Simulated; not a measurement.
**Run report: AlIn2N3, single-point calculation**

AlIn2N3 (12 atoms in the cell), computed with DFT PBEsol, scalar-relativistic, plane waves, PAW, no spin polarisation.

The structure derives from a Materials Project entry. It belongs to a series of runs on one base structure; here: the database's cell and atoms. Figures and captions count atoms from 1; the log counts them from 0 in places.

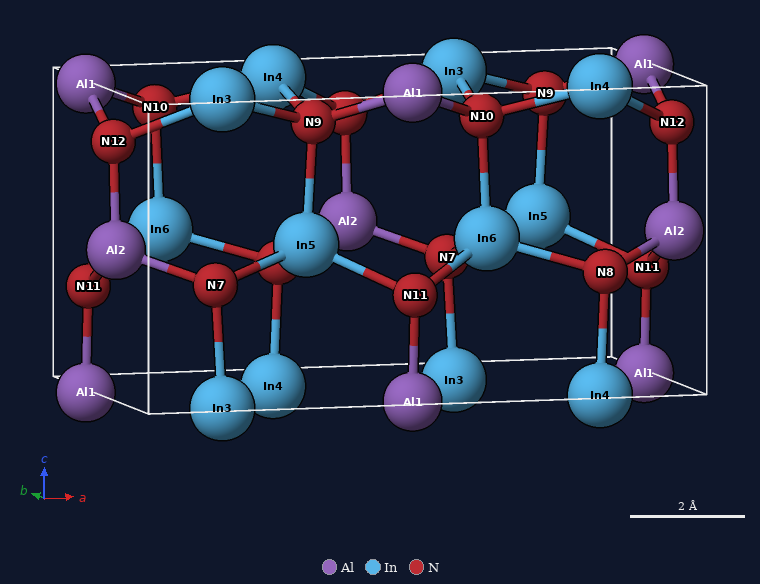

Fig. 1: The input geometry (ball-and-stick view of the cell 2 times as large as that of the calculation, set on its symmetry axes, seen slightly off an axis; atoms are numbered from 1 in the order of the input). An atom can appear more than once, as a periodic image.

Input file:
```yaml
crystal:
  lattice:
    - [5.1481021059, -2.9628729689, 0.0]
    - [5.1481021059, 2.9628729689, 0.0]
    - [0.0, 0.0, 5.500038]
  atoms:
    - { symbol: Al, position: [0.341243, 0.658757, 0.989218] }
    - { symbol: Al, position: [0.658757, 0.341243, 0.489218] }
    - { symbol: In, position: [0.988295, 0.335413, 0.987121] }
    - { symbol: In, position: [0.664587, 0.011705, 0.987121] }
    - { symbol: In, position: [0.011705, 0.664587, 0.487121] }
    - { symbol: In, position: [0.335413, 0.988295, 0.487121] }
    - { symbol: "N", position: [0.968855, 0.332959, 0.385637] }
    - { symbol: "N", position: [0.667041, 0.031145, 0.385637] }
    - { symbol: "N", position: [0.031145, 0.667041, 0.885637] }
    - { symbol: "N", position: [0.332959, 0.968855, 0.885637] }
    - { symbol: "N", position: [0.368643, 0.631357, 0.337266] }
    - { symbol: "N", position: [0.631357, 0.368643, 0.837266] }
basis:
  ecutwfc: 420
kpoints:
  mp_grid: { grid: [6, 6, 6] }
hamiltonian:
  xc: pbesol
scf:
  occupations: { method: gaussian, width: 0.02 }
output:
  forces: true
  stress: true
  eigenvalues: true
  populations: true
```

Run on 2 threads of Arm Neoverse V2, 24 GiB of memory available, shared host.

Launch command:
```bash
dft run input.yaml --threads 2 --pin off --max-ram 5120MiB --backend cpu --events-out ev --progress --plain --runs-dir out
```

The program's output:
```
Engine: dft, aarch64-unknown-linux-gnu
Pseudopotentials: kind: paw
Pseudopotential: Al, paw, valence charge 3, recommended cutoff 420 eV (normal), Al.paw
Pseudopotential: In, paw, valence charge 13, recommended cutoff 420 eV (normal), In.paw
Pseudopotential: N, paw, valence charge 5, recommended cutoff 420 eV (normal), N.paw
Functional definition: PBEsol
  exchange = pbesol_x
  correlation = pbesol_c
Crystal: 12 atoms, lattice volume = 167.786 Å³
Basis set: ecut = 420 eV, 3247 PW (Γ), exchange–correlation on 80×80×80 points (8 copies of the dense FFT grid, shifted against one another)
Bands: 56, of which v1, the nominal top of the filled ones, is band 44 counted from 1 (43 counted from 0)
Symmetry: 4 space group operations
Space group: Cmc21 (ITA 36), of the structure as read, at distance tolerance 5.5e-5 Å
k-points: 52 of 216 (time reversal used)
Non-local potential: Al, projectors of the file, l = 0: 2, l = 1: 2, l = 2: 1
Non-local potential: In, projectors of the file, l = 0: 2, l = 1: 2, l = 2: 2, l = 3: 2
Non-local potential: N, projectors of the file, l = 0: 2, l = 1: 2, l = 2: 1
PAW form: soft (Blöchl's): semilocal exchange-correlation on the pseudo side does not see the compensation charge
PAW frozen core: Al, regenerated for the run's functional, and the local potential with it (the file was generated under x = pbe(κ = 0.804, μ = 0.2195149727645171), c = pbe(β = 0.06672455060314922))
PAW frozen core: In, regenerated for the run's functional, and the local potential with it (the file was generated under x = pbe(κ = 0.804, μ = 0.2195149727645171), c = pbe(β = 0.06672455060314922))
PAW frozen core: N, regenerated for the run's functional, and the local potential with it (the file was generated under x = pbe(κ = 0.804, μ = 0.2195149727645171), c = pbe(β = 0.06672455060314922))
PAW one-centre angular grid: Al, 110 points (default); XC on 64 Gauss nodes
PAW one-centre angular grid: In, 590 points (default); XC on 64 Gauss nodes
PAW one-centre angular grid: N, 110 points (default); XC on 64 Gauss nodes
Initial density: superposition of atomic densities (neutral atoms: chi_scale 0, normalization atom), corrected by the library's trained network
Initial wavefunctions: pseudopotential atomic-orbital guess
Functional: x = pbesol(κ = 0.804, μ = 0.12345679012345678), c = pbesol(β = 0.046)
SCF iter   1: F=—  HF=-25427.306100 eV  |F-HF|=—  |Δ(HF+E_count)|=         —  Δρ=1.33e-2  dr2=3.31e-1  ethr=1.77e-3  ⟨swp⟩=6.7  Hψ=11664  notcnv=0  defer=49
preconditioner: auto → Resta (q_TF=auto, 2.450 Å⁻¹)  ε∞=4.5  [insulator: Δε(μ)=0.713 eV  Ē_g=14.401 eV  σ=0.020 eV  W_gap=1.00  n_scr=46 (ndim 8)  ℏωp=26.9 eV  f_vac=0.000  D(μ)=0.00/eV (n_scr^D=0)  ε∞_Penn≈4.5]
SCF iter   2: F=—  HF=-25427.231650 eV  |F-HF|=—  |Δ(HF+E_count)|=   7.45e-2  Δρ=4.77e-3  dr2=5.06e-2  ethr=3.76e-4  ⟨swp⟩=2.6  Hψ=4272  notcnv=0  defer=262
SCF iter   3: F=—  HF=-25427.219237 eV  |F-HF|=—  |Δ(HF+E_count)|=   1.24e-2  Δρ=8.38e-4  dr2=1.18e-3  ethr=5.75e-5  ⟨swp⟩=2.0  Hψ=3946  notcnv=0  defer=262
SCF iter   4: F=—  HF=-25427.219033 eV  |F-HF|=—  |Δ(HF+E_count)|=   2.04e-4  Δρ=1.36e-4  dr2=3.13e-5  ethr=1.34e-6  ⟨swp⟩=2.0  Hψ=3586  notcnv=0  defer=262
SCF iter   5: F=—  HF=-25427.219074 eV  |F-HF|=—  |Δ(HF+E_count)|=   4.01e-5  Δρ=3.99e-5  dr2=3.07e-6  ethr=3.56e-8  ⟨swp⟩=2.2  Hψ=3997  notcnv=0  defer=262
SCF iter   6: F=—  HF=-25427.219075 eV  |F-HF|=—  |Δ(HF+E_count)|=   1.56e-6  Δρ=9.69e-6  dr2=1.43e-7  ethr=3.49e-9  ⟨swp⟩=2.6  Hψ=5005  notcnv=0  defer=262
SCF iter   7: F=-25427.219075 eV  HF=-25427.219075 eV  |F-HF|=3.78e-10  |Δ(HF+E_count)|=   6.60e-8  Δρ=2.11e-6  dr2=7.41e-9  ethr=1.14e-10  ⟨swp⟩=11.3  Hψ=12733  notcnv=0
SCF 1 converged in 7 iterations: F = -25427.219075 eV  dr2 = 7.41e-9
  greatest PAW one-centre occupation: 0.984 electrons in one spin orbital (limit 2), on the In atom at site 2 (counted from 0), in its partial waves of l = 2
```

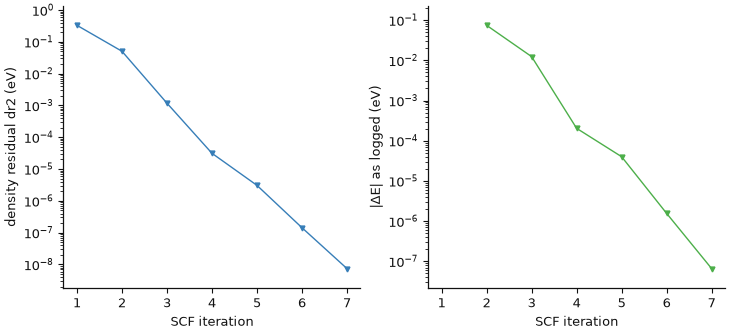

Fig. 2: Convergence of the self-consistent field: density residual dr2 and size of the energy change against the SCF iteration. The residual falls at every step.

```
SCF converged after 7 iterations
Free energy (F): -25427.219075 eV
Harris-Foulkes:  -25427.219075 eV  (|F-HF|=3.78e-10)
Internal energy: -25427.219075 eV  (E = F + TS)
E sigma→0 (E₀):  -25427.219075 eV
Fermi energy:    8.847440 eV
--- Per-component energies (eV) ---
  E_band       = -13.580267
  E_kinetic    = 1801.967093
  E_local      = -5809.209980  (includes V_loc(G=0)·N_el)
  E_nonlocal   = 1774.953721
  E_hartree    = 2239.549315
  E_xc         = -1286.121251
  E_vxc        = -909.869961  (∫ρ·V_xc dr)
  E_paw        = -17991.687793  (= ΣΔE_a)
  E_vpaw       = -1350.524916  (= ΣTr[D̂ρ^β])
  E_aug_tail   = 0.000633  (compensation charges beyond the density's cutoff)
  E_ewald      = -6157.821293
  E_core_change = 1.150481  (= ΣΔE_core)
  E_smearing   = -0.000000  (= −TS)
  E_closure    = 0.000000  (closes the sum)
  Σ components = -25427.219075   (vs F -25427.219075, Δ=0.00e0)
--- Forces (eV/Å), atoms counted from 1 ---
  atom   1  Al    -0.00000000    -0.00132545     0.00782432
  atom   2  Al     0.00000000     0.00132545     0.00782432
  atom   3  In     0.00779700    -0.00716152     0.01280176
  atom   4  In    -0.00779700    -0.00716152     0.01280176
  atom   5  In    -0.00779700     0.00716152     0.01280176
  atom   6  In     0.00779700     0.00716152     0.01280176
  atom   7  N      0.14793288    -0.08944390    -0.07360454
  atom   8  N     -0.14793288    -0.08944390    -0.07360454
  atom   9  N     -0.14793288     0.08944390    -0.07360454
  atom  10  N      0.14793288     0.08944390    -0.07360454
  atom  11  N     -0.00000000     0.15331957     0.11377031
  atom  12  N      0.00000000    -0.15331957     0.11377031
  max |Σ_I F_I| component: 2.18e-5 eV/Å
--- Stress (GPa, compression-positive) ---
       -4.654360       0.000000       0.000000
        0.000000      -4.664781       0.000000
        0.000000       0.000000      -4.510727
  P = ⅓ Tr σ = -4.6100 GPa (-46.100 kbar)
--- Band table (eV; the first three rows and the last of 52) ---
  k-point 0: bands = ["-6.0161", "-5.9463", "-5.7604", "-5.7523", "-5.5898", "-5.4225", "-4.6077", "-4.5528", "-4.5063", "-4.4886", "-4.4790", "-4.4120", "-4.4095", "-4.3687", "-4.3658", "-4.3400", "-4.3359", "-4.3033", "-4.2648", "-4.2600", "-4.1893", "-3.1243", "-2.7585", "-2.5388", "-2.4674", "-2.4662", "2.8583", "3.8053", "3.9747", "4.1587", "4.3350", "4.5895", "4.6843", "5.9569", "5.9791", "6.2345", "6.3620", "6.4253", "6.4409", "7.8210", "7.8346", "8.3839", "8.4188", "8.4333", "9.2616", "11.7856", "13.2970", "13.6426", "14.2892", "14.4560", "15.3672", "15.4586", "15.6261", "16.3577", "16.7910", "17.4560"]
  k-point 1: bands = ["-5.9811", "-5.9282", "-5.7410", "-5.7343", "-5.5691", "-5.4295", "-4.5946", "-4.5458", "-4.5022", "-4.4885", "-4.4750", "-4.4080", "-4.4078", "-4.3958", "-4.3587", "-4.3418", "-4.3349", "-4.3163", "-4.2652", "-4.2440", "-4.2083", "-3.2431", "-2.7582", "-2.6278", "-2.4826", "-2.4818", "3.1549", "3.6782", "3.8187", "4.2403", "4.3378", "4.3814", "4.4504", "6.1366", "6.1580", "6.2557", "6.3345", "6.7275", "6.8563", "7.6275", "7.8939", "7.8973", "8.3705", "8.3812", "9.9363", "11.8235", "13.5030", "13.8354", "14.2892", "14.4884", "15.2170", "15.3190", "15.3190", "15.9135", "16.6336", "16.8488"]
  k-point 2: bands = ["-5.9120", "-5.8904", "-5.7003", "-5.6969", "-5.5194", "-5.4476", "-4.5626", "-4.5343", "-4.5105", "-4.5097", "-4.4250", "-4.4005", "-4.3982", "-4.3920", "-4.3823", "-4.3396", "-4.3141", "-4.3097", "-4.2634", "-4.2530", "-4.2329", "-3.6171", "-2.7561", "-2.7194", "-2.5134", "-2.5132", "3.3557", "3.4178", "3.9981", "4.0151", "4.1807", "4.6456", "4.6679", "5.6952", "5.6992", "6.2891", "6.9195", "7.0235", "7.3746", "7.5660", "7.9999", "8.0691", "8.2397", "8.2503", "10.8101", "11.8444", "13.9204", "14.2116", "14.2841", "14.5876", "14.6126", "14.8007", "15.1116", "15.3664", "15.9375", "15.9499"]
  k-point 51: bands = ["-5.9141", "-5.9141", "-5.5630", "-5.5630", "-5.4786", "-5.4786", "-4.5424", "-4.5424", "-4.4718", "-4.4718", "-4.4479", "-4.4479", "-4.3914", "-4.3914", "-4.3182", "-4.3182", "-4.2886", "-4.2886", "-4.2321", "-4.2321", "-3.5236", "-3.5236", "-3.3947", "-3.3947", "-2.8528", "-2.8528", "3.1482", "3.1482", "4.1561", "4.1561", "4.6239", "4.6239", "6.5685", "6.5685", "6.6557", "6.6557", "6.8787", "6.8787", "7.2198", "7.2198", "7.4266", "7.4266", "7.7122", "7.7122", "12.3405", "12.3405", "12.8311", "12.8311", "13.3224", "13.3224", "14.6792", "14.6792", "15.2035", "15.2035", "16.6746", "16.6746"]
--- Löwdin populations: 12 sites ---
  site symbol       q [e]
     0     Al      1.9850
     1     Al      1.9850
     2     In     12.1310
     3     In     12.1310
     4     In     12.1310
     5     In     12.1310
     6      N      5.8561
     7      N      5.8561
     8      N      5.8561
     9      N      5.8561
    10      N      5.8947
    11      N      5.8947
  spilling = 0.003319 (of n_electrons = 88.000000)
```

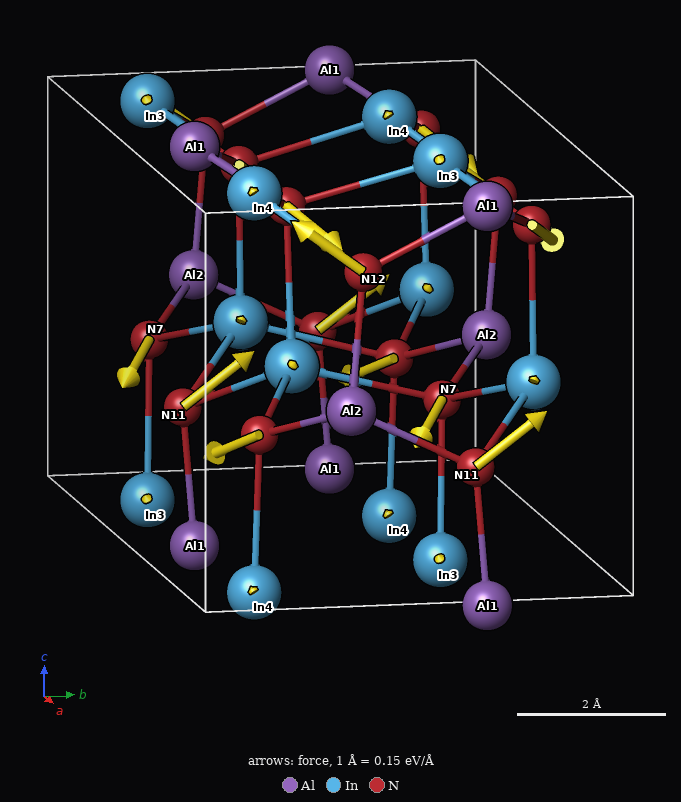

Fig. 3: Forces on the atoms as yellow arrows (ball-and-stick view of the cell 2 times as large as that of the calculation, set on its symmetry axes, seen slightly off an axis; atoms are numbered from 1 in the order of the input); the smallest are left out. The largest act on all 6 N atoms (0.19 eV/Å). The geometry is not a stationary point of this energy.

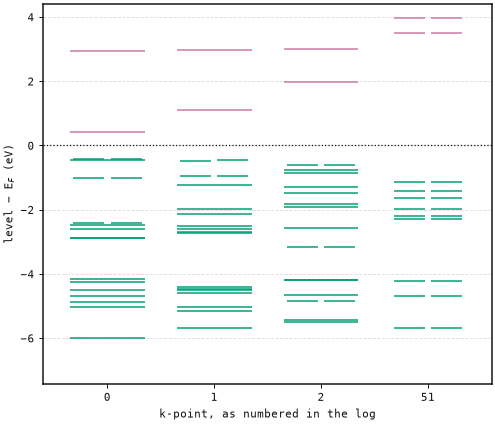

Fig. 4: Kohn–Sham levels near the Fermi level (dotted) at the few k-points that the log prints; levels within 0.02 eV of each other stand side by side. Among these points the highest filled and lowest empty levels are 0.83 eV apart, which is the gap on the mesh.

Key numbers:

```json
{"quantity": "outcome", "value": "converged"}
{"quantity": "space group (tolerance 0.01 Å)", "value": "Cmc2₁ (36)"}
{"quantity": "electrons treated", "value": "88"}
{"quantity": "free energy", "value": "−25427.2191 eV"}
{"quantity": "Fermi energy", "value": "8.847 eV"}
{"quantity": "gap on the k-point mesh", "value": "0.83 eV"}
{"quantity": "pressure", "value": "−4.61 GPa"}
{"quantity": "largest force (length of the vector)", "value": "0.191 eV/Å"}
{"quantity": "wall time", "value": "24 s (CPU time 48 s)"}
{"quantity": "peak memory", "value": "0.64 GiB"}
```
